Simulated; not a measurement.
# Magnetic couplings in EuO

EuO (space group Fm3̄m, No. 225), a = 5.144 Å. The couplings belong to the ferromagnetic state, computed with PBE+U (a plane-wave cutoff of 420 eV and 8 × 8 × 8 k-points), with U = 6 eV on Eu f; the moments are 6.76 μB on Eu, counted near the atoms alone. They come from small turns of the moments, whose directions were held while everything else could respond. J is defined by E = −Σ J(ij) e(i)·e(j), with unit vectors along the moments and each pair counted twice, so positive values favour parallel moments.

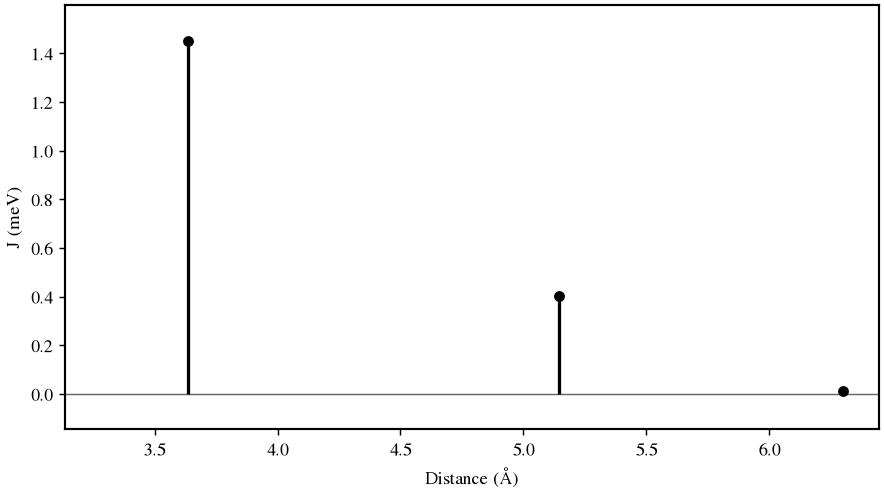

The strongest coupling, 1.45 meV, joins Eu–Eu pairs 3.64 Å apart (12 neighbours) and favours parallel moments. The next strongest, 0.40 meV at 5.14 Å, also favours parallel moments. No pair farther apart than 5.14 Å has more than a tenth of the largest coupling. As a check, the couplings were set against total energies of other collinear orders: the costlier of the two lies 22.4 meV a magnetic atom above this state in self-consistent runs, and 24.0 meV by the couplings. The measured Curie temperature is about 69 K (arXiv:1611.07465).

Wall times of the underlying runs (PBE+U, spin-polarised, EuO, cutoff 420 eV), all on 4 threads of AMD EPYC 9R14 (Zen 4), shared host:

| run | atoms | k-mesh | wall time |
| --- | --- | --- | --- |
| SCF | 4 | 8×4×8 | 1.7 s |
| SCF | 4 | 8×8×4 | 1.3 s |
| SCF, exchange couplings and bands, from a saved state | 2 | 8×8×8 | 49 s |

Each time is that of one step. Some steps read the files of earlier runs, which need not all be listed here.
